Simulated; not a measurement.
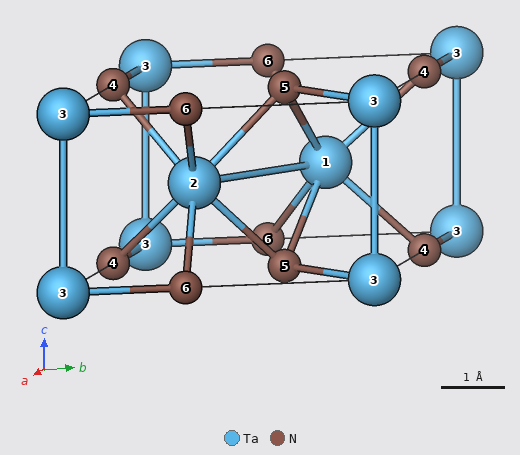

*The input geometry (ball-and-stick view of the cell of the calculation, seen slightly off an axis; atoms are numbered from 1 in the order of the input). An atom can appear more than once, as a periodic image.*

TaN: geometry relaxation (part 1 of 2)

- system: TaN (P-62m, 6 atoms in the cell)
- method: DFT PBE, scalar-relativistic, plane waves, PAW, spin-polarised

The structure derives from an entry of the Crystallography Open Database. Figures and captions count atoms from 1; the log counts them from 0 in places.

Output:
```
Warning: checkpoint.read: spin seed differs: saved 46bd9264e581…, current d69613bb42cb…; the loaded state replaces the seed-built initial guess (but the starting_ns of a DFT+U solve that opens without the state's occupation matrices), so the run may converge into the producing seed's basin, or, where the symmetry group that follows from this deck's starting moments and starting_ns does not hold the saved magnetisation, lose that magnetisation at its first build. Where atoms have moved since the state was saved, this difference can also decide whether moments are moved with them. A self-consistent run of this deck without the state starts from its starting moments and, under a DFT+U term, its starting_ns
Engine: dft, aarch64-unknown-linux-gnu
Pseudopotentials: kind: paw
Pseudopotential: Ta, paw, valence charge 13, recommended cutoff 420 eV (normal), Ta.paw
Pseudopotential: N, paw, valence charge 5, recommended cutoff 420 eV (normal), N.paw
Functional definition: PBE
  parameter kappa = 0.804
  parameter beta = 0.06672455060314922
  exchange = pbe_x(kappa = kappa, mu = beta*pi^2/3)
  correlation = pbe_c(beta = beta)
Crystal: 6 atoms, lattice volume = 68.063 Å³
Basis set: ecut = 420 eV, 1287 PW (Γ), exchange–correlation on 72×72×40 points (8 copies of the dense FFT grid, shifted against one another)
Bands: 34, of which v1, the nominal top of the filled ones, is band 27 counted from 1 (26 counted from 0)
Symmetry: 12 space group operations
Space group: P-62m (ITA 189), of the structure as read, at distance tolerance 4.1e-5 Å
Magnetic group: BNS 189.221 (UNI 1451), of the structure as read, at distance tolerance 4.1e-5 Å
k-points: 35 of 288 (time reversal used)
Non-local potential: Ta, projectors of the file, l = 0: 3, l = 1: 2, l = 2: 2, l = 3: 1
Non-local potential: N, projectors of the file, l = 0: 2, l = 1: 2, l = 2: 1
PAW form: soft (Blöchl's): semilocal exchange-correlation on the pseudo side does not see the compensation charge
PAW one-centre angular grid: Ta, 590 points (default); XC on 64 Gauss nodes
PAW one-centre angular grid: N, 110 points (default); XC on 64 Gauss nodes
Initial density: read from a saved state, or passed on in memory by an earlier SCF of this step, an earlier step, the calling program or the single point that the run made first
Stability of the state it starts from, as read at its close in the collinear treatment: not read negative (a value of 1 − χ₀K of 0.64, by a stability probe under the symmetry group of the SCF that read it); its run was given moments
Starting moments: Σ|m| = 0.15 μB on 3 of 6 sites; this step starts from the density that it was given
Initial wavefunctions: pseudopotential atomic-orbital guess
Functional: x = pbe(κ = 0.804, μ = 0.2195149727645171), c = pbe(β = 0.06672455060314922)
iter 1 solved again at ethr=3.59e-8 eV; its pass at ethr=3.10e-3 eV (dr2=1.94e-5 eV) is discarded
SCF iter   1: F=—  HF=-30955.758065 eV  |F-HF|=—  |Δ(HF+E_count)|=         —  Δρ=4.15e-7 (↑4.15e-7 ↓4.03e-7)  dr2=7.15e-10  dr2_m=5.09e-12  M=0.000 μB ∫|m|=0.000 μB  β_m=0.30  ethr=3.59e-8  ⟨swp⟩=3.6  Hψ=16632  notcnv=0
eigensolver tolerance schedule: the retry pair's looser diagonalisation over-reported the residual by 27073.10 of it (diagonalisation noise at 0.46 of the residual, at the tolerance the schedule requests for it); recorded, not acted on — ethr = c·dr2/N_el stays at c = 1.0e-1
preconditioner: auto → Resta (q_TF=auto, 2.625 Å⁻¹)  ε∞=7.4  [insulator: Δε(μ)=0.148 eV  Ē_g=9.761 eV  σ=0.050 eV  W_gap=0.96  n_scr=26 (ndim 8)  ℏωp=24.7 eV  f_vac=0.000  D(μ)=0.15/eV (n_scr^D=0)  ε∞_Penn≈7.4]
spin=Collinear: Resta preconditioning applied to the charge; magnetization (m = ρ↑ − ρ↓) channel mixes plain (no charge-response kernel on spin).
SCF iter   2: F=-30955.758065 eV  HF=-30955.758065 eV  |F-HF|=1.02e-10  |Δ(HF+E_count)|=   3.35e-8  Δρ=2.10e-7 (↑2.10e-7 ↓1.27e-7)  dr2=1.28e-10  dr2_m=3.24e-12  M=0.000 μB ∫|m|=0.000 μB  ethr=1.32e-12  ⟨swp⟩=6.1  Hψ=8455  notcnv=0
WARN: the starting moments were not kept: the SCF closed with an absolute magnetisation of 3.7e-6 μB, where they sum to 0.15 μB in size (3 sites). That is at most 0.1 of that sum. Measured as dr2_m measures the in/out step, that magnetisation stands 9.3e-13 eV from none, at or under the dr2_threshold of 1.0e-7 eV: it is no larger than a step whose dr2_m would equal this threshold. The system may hold no moment; this SCF shows only that its start led to no more than that. This SCF took its magnetisation from a saved state (the deck's checkpoint.read, a session's seed or a resume), or from the single point or search that the run made first, and not from the starting moments. Where the run's atoms have moved since that state, how it is taken is a key of its own (checkpoint.density_extrapolation: follow_atoms, where typed, takes the whole of its magnetisation to them with its atoms, but for some exceptions; the density_extrapolation keyword of a session's seed is the same key). To be rid of a resumed run's state, run its deck in a fresh run directory. To be rid of the state of a single point that the run made first, give starting moments in the input or, where a deck that gives them still makes one, type scf.lower_state_search: off. To try another start, run it without that state.
SCF 1 converged in 2 iterations: F = -30955.758065 eV  dr2 = 1.28e-10
  greatest PAW one-centre occupation: 1.000 electrons in one spin orbital (limit 2), on the Ta atom at site 2 (counted from 0), in its partial waves of l = 0
relax step   1: F+E_penalty+E_count = -30955.75806535 eV  Δ(F+E_penalty+E_count) = +0.000e0 eV  max|allowed force component| = 2.121e-2 eV/Å  Δτ_max = 0.0000 Å  P = +4.897 GPa  Ω = 68.063 Å³  fix = [volume]  reactions: volume +4.897 GPa  (2 SCF iters, dr2 threshold 1.00e-7 eV, accepted)
Initial density: handed on by an earlier stage of this run
Initial wavefunctions: those handed on with the density
iter 1 solved again at ethr=1.76e-6 eV; its pass at ethr=3.10e-3 eV (dr2=9.51e-4 eV) is discarded
SCF iter   1: F=—  HF=-30955.756544 eV  |F-HF|=—  |Δ(HF+E_count)|=         —  Δρ=6.06e-4 (↑6.02e-4 ↓6.06e-4)  dr2=1.06e-3  dr2_m=6.83e-8  M=-0.000 μB ∫|m|=0.000 μB  β_m=0.30  ethr=1.76e-6  ⟨swp⟩=2.9  Hψ=13087  notcnv=0
preconditioner: auto → Resta (q_TF=auto, 2.625 Å⁻¹)  ε∞=7.4  [insulator: Δε(μ)=0.173 eV  Ē_g=9.769 eV  σ=0.050 eV  W_gap=0.98  n_scr=26 (ndim 8)  ℏωp=24.7 eV  f_vac=0.000  D(μ)=0.07/eV (n_scr^D=0)  ε∞_Penn≈7.4]
spin=Collinear: Resta preconditioning applied to the charge; magnetization (m = ρ↑ − ρ↓) channel mixes plain (no charge-response kernel on spin).
SCF iter   2: F=—  HF=-30955.756382 eV  |F-HF|=—  |Δ(HF+E_count)|=   1.62e-4  Δρ=4.07e-4 (↑4.04e-4 ↓4.07e-4)  dr2=4.23e-4  dr2_m=3.71e-8  M=-0.000 μB ∫|m|=0.000 μB  β_m=0.56  ethr=1.76e-6  ⟨swp⟩=1.0  Hψ=2382  notcnv=0
SCF iter   3: F=—  HF=-30955.756262 eV  |F-HF|=—  |Δ(HF+E_count)|=   1.21e-4  Δρ=1.15e-4 (↑1.14e-4 ↓1.15e-4)  dr2=3.72e-5  dr2_m=2.40e-9  M=-0.000 μB ∫|m|=0.000 μB  β_m=0.62  ethr=7.82e-7  ⟨swp⟩=2.2  Hψ=2861  notcnv=0
SCF iter   4: F=—  HF=-30955.756250 eV  |F-HF|=—  |Δ(HF+E_count)|=   1.14e-5  Δρ=2.58e-5 (↑2.58e-5 ↓2.58e-5)  dr2=1.61e-6  dr2_m=1.93e-11  M=0.000 μB ∫|m|=0.000 μB  β_m=0.62  ethr=6.88e-8  ⟨swp⟩=2.0  Hψ=3246  notcnv=0
SCF iter   5: F=-30955.756250 eV  HF=-30955.756250 eV  |F-HF|=3.22e-8  |Δ(HF+E_count)|=   2.85e-7  Δρ=1.20e-5 (↑1.19e-5 ↓1.20e-5)  dr2=2.00e-7  dr2_m=1.08e-11  M=0.000 μB ∫|m|=0.000 μB  ethr=1.11e-9  ⟨swp⟩=6.1  Hψ=9488  notcnv=0
the starting moments were not kept: the SCF closed with an absolute magnetisation of 1.7e-6 μB, where they sum to 0.15 μB in size (3 sites). That is at most 0.1 of that sum. Measured as dr2_m measures the in/out step, that magnetisation stands 3.2e-13 eV from none, at or under the dr2_threshold of 6.0e-7 eV: it is no larger than a step whose dr2_m would equal this threshold.
SCF 2 converged in 5 iterations: F = -30955.756250 eV  dr2 = 2.00e-7
relax step   2: F+E_penalty+E_count = -30955.75624989 eV  Δ(F+E_penalty+E_count) = +1.815e-3 eV  max|allowed force component| = 5.491e-2 eV/Å  Δτ_max = 0.0039 Å  P = +5.115 GPa  Ω = 68.063 Å³  energy of the carried Pulay correction = -3.180e-17 eV  fix = [volume]  (5 SCF iters, dr2 threshold 6.00e-7 eV, rejected (line search))
iter 1 solved again at ethr=6.10e-7 eV; its pass at ethr=3.10e-3 eV (dr2=3.29e-4 eV) is discarded
SCF iter   1: F=—  HF=-30955.758912 eV  |F-HF|=—  |Δ(HF+E_count)|=         —  Δρ=3.94e-4 (↑3.92e-4 ↓3.94e-4)  dr2=4.31e-4  dr2_m=3.00e-8  M=0.000 μB ∫|m|=0.000 μB  β_m=0.30  ethr=6.10e-7  ⟨swp⟩=3.0  Hψ=12647  notcnv=0
preconditioner: auto → Resta (q_TF=auto, 2.625 Å⁻¹)  ε∞=7.4  [insulator: Δε(μ)=0.167 eV  Ē_g=9.767 eV  σ=0.050 eV  W_gap=0.98  n_scr=26 (ndim 8)  ℏωp=24.7 eV  f_vac=0.000  D(μ)=0.08/eV (n_scr^D=0)  ε∞_Penn≈7.4]
spin=Collinear: Resta preconditioning applied to the charge; magnetization (m = ρ↑ − ρ↓) channel mixes plain (no charge-response kernel on spin).
SCF iter   2: F=—  HF=-30955.758847 eV  |F-HF|=—  |Δ(HF+E_count)|=   6.47e-5  Δρ=2.64e-4 (↑2.62e-4 ↓2.64e-4)  dr2=1.68e-4  dr2_m=1.64e-8  M=0.000 μB ∫|m|=0.000 μB  β_m=0.55  ethr=6.10e-7  ⟨swp⟩=1.1  Hψ=2391  notcnv=0
SCF iter   3: F=—  HF=-30955.758800 eV  |F-HF|=—  |Δ(HF+E_count)|=   4.75e-5  Δρ=7.81e-5 (↑7.77e-5 ↓7.81e-5)  dr2=1.64e-5  dr2_m=1.18e-9  M=0.000 μB ∫|m|=0.000 μB  β_m=0.61  ethr=3.12e-7  ⟨swp⟩=2.1  Hψ=2660  notcnv=0
SCF iter   4: F=—  HF=-30955.758798 eV  |F-HF|=—  |Δ(HF+E_count)|=   1.34e-6  Δρ=1.76e-5 (↑1.75e-5 ↓1.76e-5)  dr2=7.87e-7  dr2_m=1.17e-11  M=-0.000 μB ∫|m|=0.000 μB  β_m=0.60  ethr=3.04e-8  ⟨swp⟩=2.0  Hψ=3194  notcnv=0
SCF iter   5: F=—  HF=-30955.758804 eV  |F-HF|=—  |Δ(HF+E_count)|=   5.88e-6  Δρ=8.04e-6 (↑7.98e-6 ↓8.04e-6)  dr2=9.18e-8  dr2_m=8.35e-12  M=-0.000 μB ∫|m|=0.000 μB  β_m=0.80  ethr=1.46e-9  ⟨swp⟩=2.0  Hψ=3384  notcnv=0
SCF iter   6: F=—  HF=-30955.758804 eV  |F-HF|=—  |Δ(HF+E_count)|=   2.52e-9  Δρ=1.31e-6 (↑1.31e-6 ↓1.31e-6)  dr2=4.32e-9  dr2_m=1.83e-13  M=-0.000 μB ∫|m|=0.000 μB  β_m=0.90  ethr=1.70e-10  ⟨swp⟩=2.2  Hψ=3310  notcnv=0
SCF iter   7: F=-30955.758804 eV  HF=-30955.758804 eV  |F-HF|=2.18e-11  |Δ(HF+E_count)|=  2.84e-10  Δρ=1.80e-7 (↑1.80e-7 ↓1.72e-7)  dr2=6.05e-11  dr2_m=3.96e-14  M=0.000 μB ∫|m|=0.000 μB  ethr=1.00e-12  ⟨swp⟩=4.6  Hψ=7736  notcnv=0
the starting moments were not kept: the SCF closed with an absolute magnetisation of 1.0e-7 μB, where they sum to 0.15 μB in size (3 sites). That is at most 0.1 of that sum. Measured as dr2_m measures the in/out step, that magnetisation stands 1.3e-15 eV from none, at or under the dr2_threshold of 5.4e-10 eV: it is no larger than a step whose dr2_m would equal this threshold.
SCF 3 converged in 7 iterations: F = -30955.758804 eV  dr2 = 6.05e-11
relax step   3: F+E_penalty+E_count = -30955.75880428 eV  Δ(F+E_penalty+E_count) = -7.389e-4 eV  max|allowed force component| = 2.077e-2 eV/Å  Δτ_max = 0.0007 Å  P = +4.952 GPa  Ω = 68.063 Å³  energy of the carried Pulay correction = +6.360e-17 eV  fix = [volume]  reactions: volume +4.952 GPa  (7 SCF iters, accepted)
iter 1 solved again at ethr=4.11e-8 eV; its pass at ethr=3.10e-3 eV (dr2=2.22e-5 eV) is discarded
SCF iter   1: F=—  HF=-30955.758832 eV  |F-HF|=—  |Δ(HF+E_count)|=         —  Δρ=1.02e-4 (↑1.02e-4 ↓1.02e-4)  dr2=2.34e-5  dr2_m=1.49e-11  M=-0.000 μB ∫|m|=0.000 μB  β_m=0.30  ethr=4.11e-8  ⟨swp⟩=2.4  Hψ=10734  notcnv=0
preconditioner: auto → Resta (q_TF=auto, 2.625 Å⁻¹)  ε∞=7.4  [insulator: Δε(μ)=0.158 eV  Ē_g=9.764 eV  σ=0.050 eV  W_gap=0.97  n_scr=26 (ndim 8)  ℏωp=24.7 eV  f_vac=0.000  D(μ)=0.11/eV (n_scr^D=0)  ε∞_Penn≈7.4]
spin=Collinear: Resta preconditioning applied to the charge; magnetization (m = ρ↑ − ρ↓) channel mixes plain (no charge-response kernel on spin).
SCF iter   2: F=—  HF=-30955.758829 eV  |F-HF|=—  |Δ(HF+E_count)|=   3.20e-6  Δρ=7.39e-5 (↑7.39e-5 ↓7.38e-5)  dr2=1.21e-5  dr2_m=8.00e-12  M=-0.000 μB ∫|m|=0.000 μB  β_m=0.65  ethr=4.11e-8  ⟨swp⟩=1.0  Hψ=2380  notcnv=0
SCF iter   3: F=—  HF=-30955.758826 eV  |F-HF|=—  |Δ(HF+E_count)|=   3.43e-6  Δρ=1.41e-5 (↑1.41e-5 ↓1.41e-5)  dr2=4.65e-7  dr2_m=1.06e-13  M=-0.000 μB ∫|m|=0.000 μB  β_m=0.62  ethr=2.23e-8  ⟨swp⟩=2.4  Hψ=3556  notcnv=0
SCF iter   4: F=-30955.758826 eV  HF=-30955.758826 eV  |F-HF|=3.04e-9  |Δ(HF+E_count)|=   8.47e-8  Δρ=4.13e-6 (↑4.13e-6 ↓4.13e-6)  dr2=2.20e-8  dr2_m=1.28e-14  M=-0.000 μB ∫|m|=0.000 μB  ethr=4.99e-11  ⟨swp⟩=3.3  Hψ=9344  notcnv=0
the starting moments were not kept: the SCF closed with an absolute magnetisation of 1.6e-7 μB, where they sum to 0.15 μB in size (3 sites). That is at most 0.1 of that sum. Measured as dr2_m measures the in/out step, that magnetisation stands 2.3e-15 eV from none, at or under the dr2_threshold of 2.7e-8 eV: it is no larger than a step whose dr2_m would equal this threshold.
SCF 4 converged in 4 iterations: F = -30955.758826 eV  dr2 = 2.20e-8
relax step   4: F+E_penalty+E_count = -30955.75882552 eV  Δ(F+E_penalty+E_count) = -2.124e-5 eV  max|allowed force component| = 1.284e-2 eV/Å  Δτ_max = 0.0017 Å  P = +4.905 GPa  Ω = 68.063 Å³  energy of the carried Pulay correction = -9.541e-17 eV  fix = [volume]  reactions: volume +4.905 GPa  (4 SCF iters, dr2 threshold 2.70e-8 eV, accepted)
Initial wavefunctions: pseudopotential atomic-orbital guess (no wavefunctions were taken with the density)
iter 1 solved again at ethr=3.95e-8 eV; its pass at ethr=3.10e-3 eV (dr2=2.13e-5 eV) is discarded
SCF iter   1: F=—  HF=-30955.758813 eV  |F-HF|=—  |Δ(HF+E_count)|=         —  Δρ=8.33e-6 (↑8.32e-6 ↓8.33e-6)  dr2=3.51e-8  dr2_m=1.49e-14  M=-0.000 μB ∫|m|=0.000 μB  β_m=0.30  ethr=3.95e-8  ⟨swp⟩=3.4  Hψ=16519  notcnv=0
preconditioner: auto → Resta (q_TF=auto, 2.625 Å⁻¹)  ε∞=7.4  [insulator: Δε(μ)=0.159 eV  Ē_g=9.764 eV  σ=0.050 eV  W_gap=0.97  n_scr=26 (ndim 8)  ℏωp=24.7 eV  f_vac=0.000  D(μ)=0.11/eV (n_scr^D=0)  ε∞_Penn≈7.4]
spin=Collinear: Resta preconditioning applied to the charge; magnetization (m = ρ↑ − ρ↓) channel mixes plain (no charge-response kernel on spin).
SCF iter   2: F=—  HF=-30955.758816 eV  |F-HF|=—  |Δ(HF+E_count)|=   3.45e-6  Δρ=6.04e-6 (↑6.04e-6 ↓6.04e-6)  dr2=1.92e-8  dr2_m=7.99e-15  M=-0.000 μB ∫|m|=0.000 μB  β_m=0.65  ethr=6.50e-11  ⟨swp⟩=2.2  Hψ=4242  notcnv=0
SCF iter   3: F=—  HF=-30955.758816 eV  |F-HF|=—  |Δ(HF+E_count)|=   5.17e-8  Δρ=6.54e-7 (↑6.54e-7 ↓6.53e-7)  dr2=7.11e-10  dr2_m=1.29e-15  M=-0.000 μB ∫|m|=0.000 μB  β_m=0.62  ethr=3.55e-11  ⟨swp⟩=2.0  Hψ=3384  notcnv=0
SCF iter   4: F=-30955.758816 eV  HF=-30955.758816 eV  |F-HF|=3.64e-12  |Δ(HF+E_count)|=  5.09e-11  Δρ=3.29e-7 (↑3.29e-7 ↓3.29e-7)  dr2=1.82e-10  dr2_m=4.35e-16  M=-0.000 μB ∫|m|=0.000 μB  ethr=1.00e-12  ⟨swp⟩=4.5  Hψ=7437  notcnv=0
the starting moments were not kept: the SCF closed with an absolute magnetisation of 2.8e-8 μB, where they sum to 0.15 μB in size (3 sites). That is at most 0.1 of that sum. Measured as dr2_m measures the in/out step, that magnetisation stands 4.9e-17 eV from none, at or under the dr2_threshold of 5.4e-10 eV: it is no larger than a step whose dr2_m would equal this threshold.
SCF 5 converged in 4 iterations: F = -30955.758816 eV  dr2 = 1.82e-10
relax step   5: F+E_penalty+E_count = -30955.75881642 eV  Δ(F+E_penalty+E_count) = +9.100e-6 eV  max|allowed force component| = 1.283e-2 eV/Å  Δτ_max = 0.0000 Å  P = +4.906 GPa  Ω = 68.063 Å³  fix = [volume]  reactions: volume +4.906 GPa  stress off target by 1.30e-2 GPa on what of the cell is left free  SCF on the basis re-selected at this cell (its energy is not comparable with the rows above)  (4 SCF iters)
```

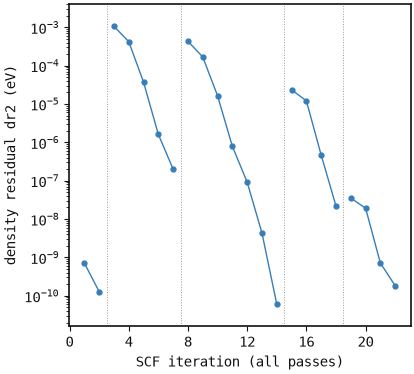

*Convergence of the self-consistent field: density residual dr2 against the SCF iteration. The dotted lines part the SCF passes of the relaxation: geometry steps, rejected trials and re-solves on a re-selected basis.*

The 5 passes take 2 to 7 iterations each, 22 in all.

Run time: the PBE fixed-volume relaxation behind this (6 atoms in its input) took 18 s (wall time) on 4 threads of Arm Neoverse V2, with a peak memory of 0.43 GiB. Command: `dft run input.yaml --threads 4 --pin off --max-ram 8192MiB --backend cpu --events-out ev --progress --plain --runs-dir out`. The host was shared with other jobs. The program was a development build.
